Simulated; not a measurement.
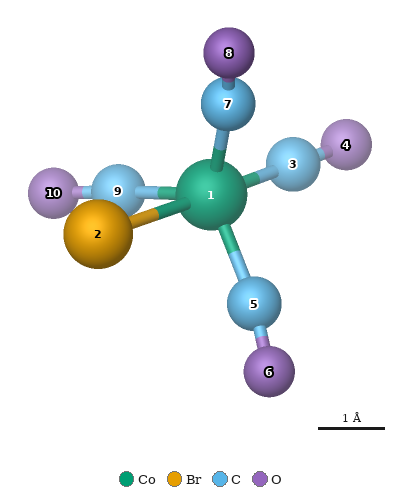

*The structure as given in the input (ball-and-stick view, seen at a tilt; atoms are numbered from 1 in the order of the input). Sticks mark near contacts.*

## Geometry relaxation of C₄BrCoO₄

System: C₄BrCoO₄ (CoBr(CO)4).
Method: RKS PBE0-D4/def2-SVP.

The geometry: GFN2-xTB start. Figures and captions count atoms from 1; the log counts them from 0 in places.

Output:
```
Functional definition: PBE0
  name "PBE0"
  cite "Adamo & Barone, J. Chem. Phys. 110, 6158 (1999) doi:10.1063/1.478522"
  cite "Perdew, Burke & Ernzerhof, Phys. Rev. Lett. 77, 3865 (1996) doi:10.1103/PhysRevLett.77.3865"
  parent pbe
  parameter a = 0.25
  parameter kappa = 0.804
  parameter beta = 0.06672455060314922
  exchange = (1 - a)*pbe_x(kappa = kappa, mu = beta*pi^2/3) + a*exact_x
  correlation = pbe_c(beta = beta)
these checks for a lower state are left out or cut short: stability, starts, cluster_reference, orbital_swaps, neighbouring_geometries, increment
1908 factors; integrals over basis functions are off by at most 3.7e-4 eV
mean field evaluation 1: about -119949.9665 eV, gradient 8.2e1 eV
mean field evaluation 2: about -119639.8644 eV, gradient 3.7e2 eV
mean field evaluation 4: about -119953.8673 eV, gradient 6.9e1 eV
mean field evaluation 8: about -119954.0417 eV, gradient 6.9e1 eV
mean field evaluation 16: about -119960.4505 eV, gradient 3.3e-6 eV
mean field -119960.45049731 eV, -4408.4652436622 hartree, gradient 3.3e-6 eV, S^2 0.000000; 0 other end points of the search recorded, 0 dependent functions left out
the calculation of the forces begins
reference -119960.45052412 eV, -4408.4652446474 hartree; 59, 59 occupied and 116, 116 virtual orbitals, 1908 factors
relax step   1: F+E_penalty+E_count = -119960.79278974 eV  Δ(F+E_penalty+E_count) = +0.000e0 eV  max|allowed force component| = 6.065e-1 eV/Å  Δτ_max = 0.0000 Å  (43 SCF iters, accepted)
these checks for a lower state are left out or cut short: stability, starts, cluster_reference, orbital_swaps, neighbouring_geometries, increment
1908 factors; integrals over basis functions are off by at most 3.9e-4 eV
mean field -119960.50331816 eV, -4408.4671847927 hartree, gradient 7.3e-6 eV, S^2 0.000000; 0 other end points of the search recorded, 0 dependent functions left out
the calculation of the forces begins
reference -119960.50334473 eV, -4408.4671857693 hartree; 59, 59 occupied and 116, 116 virtual orbitals, 1908 factors
relax step   2: F+E_penalty+E_count = -119960.84445810 eV  Δ(F+E_penalty+E_count) = -5.167e-2 eV  max|allowed force component| = 5.271e-1 eV/Å  Δτ_max = 0.0995 Å  (26 SCF iters, accepted)
these checks for a lower state are left out or cut short: stability, starts, cluster_reference, orbital_swaps, neighbouring_geometries, increment
1908 factors; integrals over basis functions are off by at most 4.0e-4 eV
mean field -119960.53098203 eV, -4408.4682014211 hartree, gradient 4.7e-6 eV, S^2 0.000000; 0 other end points of the search recorded, 0 dependent functions left out
the calculation of the forces begins
reference -119960.53100857 eV, -4408.4682023966 hartree; 59, 59 occupied and 116, 116 virtual orbitals, 1908 factors
relax step   3: F+E_penalty+E_count = -119960.87263233 eV  Δ(F+E_penalty+E_count) = -2.817e-2 eV  max|allowed force component| = 3.769e-1 eV/Å  Δτ_max = 0.0302 Å  (27 SCF iters, accepted)
these checks for a lower state are left out or cut short: stability, starts, cluster_reference, orbital_swaps, neighbouring_geometries, increment
1908 factors; integrals over basis functions are off by at most 3.8e-4 eV
mean field evaluation 32: about -119960.3776 eV, gradient 2.8e-1 eV
mean field -119960.55432435 eV, -4408.4690592358 hartree, gradient 5.5e-6 eV, S^2 0.000000; 0 other end points of the search recorded, 0 dependent functions left out
the calculation of the forces begins
reference -119960.55435078 eV, -4408.4690602071 hartree; 59, 59 occupied and 116, 116 virtual orbitals, 1908 factors
relax step   4: F+E_penalty+E_count = -119960.89605119 eV  Δ(F+E_penalty+E_count) = -2.342e-2 eV  max|allowed force component| = 7.129e-2 eV/Å  Δτ_max = 0.0562 Å  (26 SCF iters, accepted)
these checks for a lower state are left out or cut short: stability, starts, cluster_reference, orbital_swaps, neighbouring_geometries, increment
1908 factors; integrals over basis functions are off by at most 3.8e-4 eV
mean field -119960.55478572 eV, -4408.4690761906 hartree, gradient 5.0e-6 eV, S^2 0.000000; 0 other end points of the search recorded, 0 dependent functions left out
the calculation of the forces begins
reference -119960.55481210 eV, -4408.4690771600 hartree; 59, 59 occupied and 116, 116 virtual orbitals, 1908 factors
relax step   5: F+E_penalty+E_count = -119960.89640226 eV  Δ(F+E_penalty+E_count) = -3.511e-4 eV  max|allowed force component| = 2.553e-2 eV/Å  Δτ_max = 0.0155 Å  (26 SCF iters, accepted)
these checks for a lower state are left out or cut short: stability, starts, cluster_reference, orbital_swaps, neighbouring_geometries, increment
1908 factors; integrals over basis functions are off by at most 3.9e-4 eV
mean field -119960.55486654 eV, -4408.4690791609 hartree, gradient 4.8e-6 eV, S^2 0.000000; 0 other end points of the search recorded, 0 dependent functions left out
the calculation of the forces begins
reference -119960.55489294 eV, -4408.4690801309 hartree; 59, 59 occupied and 116, 116 virtual orbitals, 1908 factors
relax step   6: F+E_penalty+E_count = -119960.89650550 eV  Δ(F+E_penalty+E_count) = -1.032e-4 eV  max|allowed force component| = 1.997e-3 eV/Å  Δτ_max = 0.0047 Å  (29 SCF iters, accepted)
```

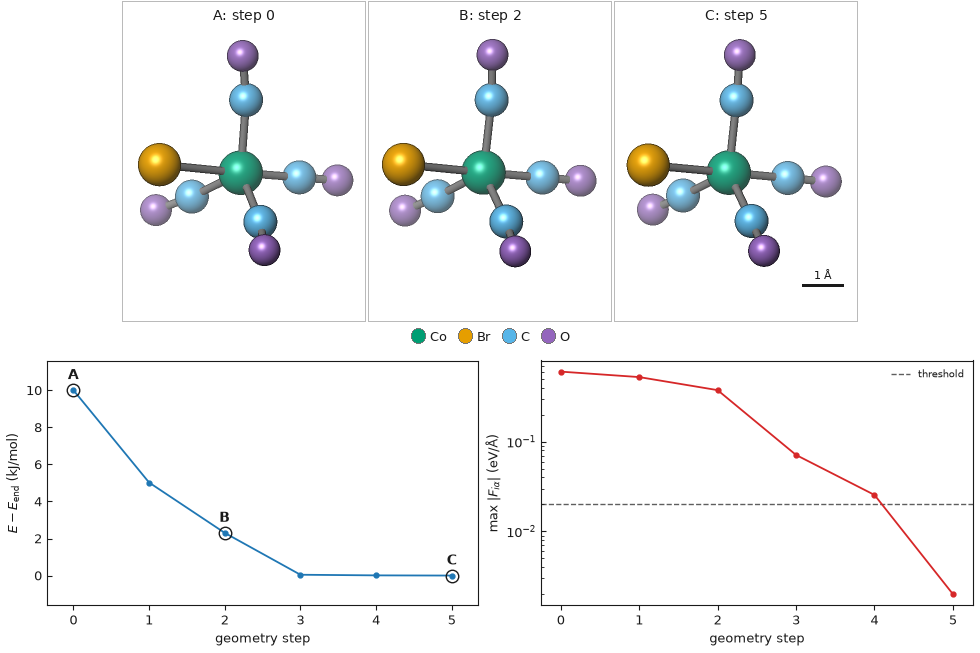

*Frames of the relaxation (ball-and-stick view, seen at a tilt) above the curves, on which the letters mark them (the first geometry is step 0 here and step 1 in the log).*

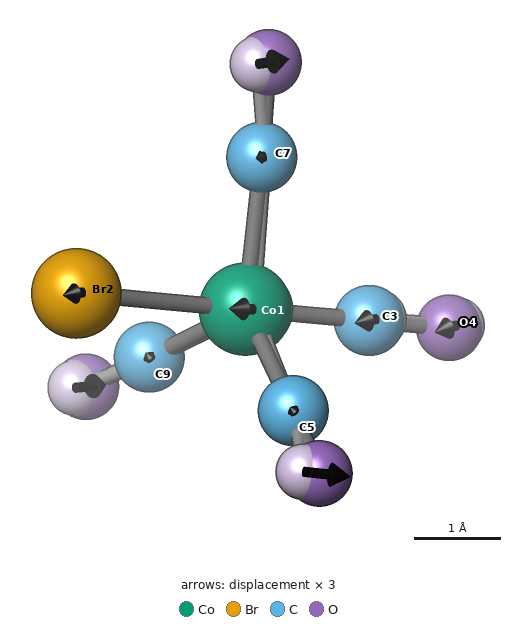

*Start (faint) and end (solid) with the displacements as black arrows, magnified 3 times (ball-and-stick view, seen at a tilt). The two geometries are laid on each other by the best rigid fit.*

The atom that moves furthest after the best rigid fit is O6 (0.20 Å). Largest moves by element: O 0.20 Å, Co 0.12 Å, C 0.11 Å, Br 0.10 Å. Distances before and after: Co1–C5 1.842 → 1.818 Å, Co1–Br2 2.423 → 2.401 Å, Co1–C3 1.747 → 1.761 Å, Co1–C7 1.831 → 1.818 Å. Among the angles that change: Co1–C9–O10 169.3° → 177.4°, Co1–C7–O8 170.2° → 177.5°, C3–Co1–C5 98.0° → 94.8°. The energy falls by 10.0 kJ/mol in 5 geometry steps. The largest force component goes from 0.61 to 0.002 eV/Å. (Atoms are counted from 1 in the order of the input.)

```
Total energy: -119960.89653190 eV, -4408.4816351311 hartree
Atom 0 at    -0.000779     0.000700     0.092485 Å, force    -0.000357    -0.000003    -0.000573 eV/Å
Atom 1 at    -0.003812    -0.002444     2.493701 Å, force     0.000543    -0.000602     0.001025 eV/Å
Atom 2 at    -0.000112     0.004911    -1.668016 Å, force     0.000077     0.000051    -0.001822 eV/Å
Atom 3 at     0.000255     0.007754    -2.804685 Å, force     0.000065    -0.000170     0.000904 eV/Å
Atom 4 at     1.810717    -0.001207     0.243889 Å, force     0.001813     0.000490     0.000180 eV/Å
Atom 5 at     2.937124    -0.003717     0.389119 Å, force    -0.001014     0.000870     0.000467 eV/Å
Atom 6 at    -0.907099     1.568894     0.244563 Å, force     0.000511    -0.000735    -0.001997 eV/Å
Atom 7 at    -1.470591     2.544308     0.389367 Å, force    -0.000102    -0.000324     0.001441 eV/Å
Atom 8 at    -0.902972    -1.570614     0.238808 Å, force    -0.000960    -0.000803    -0.000257 eV/Å
Atom 9 at    -1.462732    -2.548576     0.380759 Å, force    -0.000575     0.001226     0.000632 eV/Å
Dipole moment:     0.000955     0.000606    -0.636024 e Å
Checks for a lower state left out: stability, starts, cluster_reference, orbital_swaps, neighbouring_geometries, increment
```

Trajectory as extended XYZ (Å, eV, eV/Å), 6 frames, from step=1 to step=6:
```
10
Properties=species:S:1:pos:R:3:forces:R:3 step=1 energy=-119960.79279
Co   -0.0045    0.0058   -0.0255    0.0231  -0.0395   0.6065
Br   -0.0162    0.0113    2.3977   -0.0039   0.0030  -0.1111
C    -0.0176    0.0230   -1.7721    0.0198  -0.0208  -0.3115
O    -0.0266    0.0335   -2.9094   -0.0035   0.0053   0.0205
C     1.8209   -0.0182    0.2167   -0.4465   0.0264   0.1542
O     2.8956   -0.0339    0.5778    0.2528  -0.0066  -0.2305
C    -0.9076    1.5816    0.2071    0.1750  -0.3138   0.1757
O    -1.4468    2.5225    0.5411   -0.0936   0.1655  -0.2327
C    -0.8881   -1.5904    0.2084    0.1792   0.3740   0.1636
O    -1.4090   -2.5352    0.5582   -0.1024  -0.1934  -0.2347
10
Properties=species:S:1:pos:R:3:forces:R:3 step=2 energy=-119960.84446
Co   -0.0049    0.0060    0.0532    0.0314  -0.0361  -0.2198
Br   -0.0198    0.0138    2.4574    0.0065  -0.0058  -0.1169
C    -0.0137    0.0191   -1.7001    0.0105  -0.0144  -0.2620
O    -0.0204    0.0277   -2.8372   -0.0008   0.0028   0.0524
C     1.8265   -0.0130    0.2087    0.1412  -0.0153   0.5271
O     2.9311   -0.0335    0.4849   -0.3914   0.0184  -0.3457
C    -0.9118    1.5864    0.2038   -0.0817   0.1354   0.4928
O    -1.4637    2.5494    0.4582    0.1716  -0.2987  -0.3084
C    -0.8955   -1.5926    0.2023   -0.0594  -0.1166   0.5115
O    -1.4278   -2.5633    0.4689    0.1722   0.3302  -0.3311
10
Properties=species:S:1:pos:R:3:forces:R:3 step=3 energy=-119960.87263
Co   -0.0052    0.0060    0.0701    0.0363  -0.0357  -0.3564
Br   -0.0165    0.0104    2.4575    0.0031  -0.0031   0.0770
C    -0.0105    0.0156   -1.6893    0.0012  -0.0039  -0.1082
O    -0.0151    0.0224   -2.8260    0.0016  -0.0001   0.0254
C     1.8190   -0.0101    0.2219    0.2146  -0.0178   0.3658
O     2.9334   -0.0297    0.4550   -0.3769   0.0189  -0.2434
C    -0.9102    1.5815    0.2187   -0.1067   0.1809   0.3281
O    -1.4662    2.5511    0.4352    0.1566  -0.2738  -0.2089
C    -0.8955   -1.5846    0.2159   -0.0905  -0.1768   0.3505
O    -1.4333   -2.5627    0.4409    0.1607   0.3115  -0.2300
10
Properties=species:S:1:pos:R:3:forces:R:3 step=4 energy=-119960.89605
Co   -0.0022    0.0026    0.0850   -0.0031   0.0045   0.0709
Br   -0.0044   -0.0015    2.4851   -0.0029   0.0036   0.0276
C    -0.0031    0.0084   -1.6737    0.0030  -0.0027  -0.0713
O    -0.0039    0.0123   -2.8107   -0.0002   0.0001   0.0383
C     1.8096   -0.0046    0.2453   -0.0371   0.0064  -0.0231
O     2.9343   -0.0125    0.4016    0.0289   0.0006  -0.0019
C    -0.9083    1.5721    0.2425    0.0315  -0.0527  -0.0200
O    -1.4703    2.5470    0.3940   -0.0180   0.0292   0.0027
C    -0.8991   -1.5720    0.2395    0.0124   0.0338  -0.0221
O    -1.4527   -2.5518    0.3914   -0.0146  -0.0228  -0.0011
10
Properties=species:S:1:pos:R:3:forces:R:3 step=5 energy=-119960.89640
Co   -0.0012    0.0012    0.0947    0.0003   0.0003  -0.0255
Br   -0.0056    0.0000    2.4972    0.0017  -0.0023  -0.0203
C    -0.0009    0.0060   -1.6662   -0.0007  -0.0001   0.0110
O    -0.0010    0.0093   -2.8028    0.0005  -0.0002  -0.0065
C     1.8103   -0.0022    0.2430   -0.0192  -0.0032   0.0156
O     2.9366   -0.0071    0.3873    0.0239   0.0031   0.0000
C    -0.9071    1.5692    0.2438    0.0076  -0.0118   0.0085
O    -1.4701    2.5450    0.3865   -0.0116   0.0187   0.0026
C    -0.9019   -1.5710    0.2379    0.0120   0.0132   0.0142
O    -1.4591   -2.5504    0.3786   -0.0144  -0.0177   0.0004
10
Properties=species:S:1:pos:R:3:forces:R:3 step=6 energy=-119960.89651
Co   -0.0008    0.0007    0.0925   -0.0004   0.0000  -0.0006
Br   -0.0038   -0.0024    2.4937    0.0005  -0.0006   0.0010
C    -0.0001    0.0049   -1.6680    0.0001   0.0001  -0.0018
O     0.0003    0.0078   -2.8047    0.0001  -0.0002   0.0009
C     1.8107   -0.0012    0.2439    0.0018   0.0005   0.0002
O     2.9371   -0.0037    0.3891   -0.0010   0.0009   0.0005
C    -0.9071    1.5689    0.2446    0.0005  -0.0007  -0.0020
O    -1.4706    2.5443    0.3894   -0.0001  -0.0003   0.0014
C    -0.9030   -1.5706    0.2388   -0.0010  -0.0008  -0.0003
O    -1.4627   -2.5486    0.3808   -0.0006   0.0012   0.0006
```

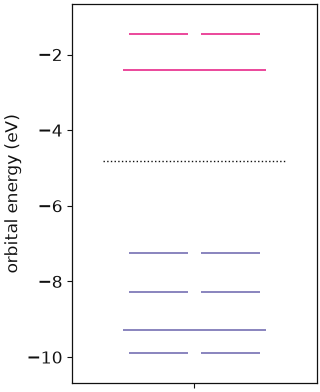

*Orbital energies near the frontier; the dotted line parts filled from empty levels, and levels within 0.02 eV of each other stand side by side.*

Highest filled −7.24 eV, lowest empty −2.40 eV, 4.84 eV apart.

The run was set up as follows.

The input:
```yaml
crystal:
  periodic: [false, false, false]
  atoms:
    - {symbol: Co, position_ang: [-0.004460, 0.005840, -0.025470]}
    - {symbol: Br, position_ang: [-0.016220, 0.011260, 2.397690]}
    - {symbol: C, position_ang: [-0.017620, 0.022980, -1.772150]}
    - {symbol: O, position_ang: [-0.026630, 0.033530, -2.909380]}
    - {symbol: C, position_ang: [1.820900, -0.018170, 0.216650]}
    - {symbol: O, position_ang: [2.895560, -0.033880, 0.577840]}
    - {symbol: C, position_ang: [-0.907590, 1.581590, 0.207050]}
    - {symbol: O, position_ang: [-1.446810, 2.522460, 0.541120]}
    - {symbol: C, position_ang: [-0.888080, -1.590420, 0.208410]}
    - {symbol: O, position_ang: [-1.409050, -2.535180, 0.558230]}
basis:
  gaussian: {orbitals: def2-SVP}
hamiltonian: {xc: pbe0, dispersion: d4}
scf: {lower_state_search: "off"}
output: {orbitals: {seedname: orbitals}}
relax: {f_tol: 0.02, max_steps: 100}
```

Launch command:
```bash
dft run in.yaml --threads 4 --pin off --events-out ev --progress --plain --max-ram 4787MiB
```

Key numbers:

```tsv
quantity	value
outcome	converged
total energy	−119960.8965 eV
mean-field energy	−119960.5549 eV
dispersion energy	−0.3416 eV
HOMO	−7.24 eV
LUMO	−2.40 eV
largest force (length of the vector) at the end	0.002 eV/Å
dipole moment	3.05 D
hardware	4 threads of Arm Neoverse V2, 23 GiB of memory available, shared host
wall time	28 s (CPU time 1.7 min)
peak memory	0.62 GiB
```
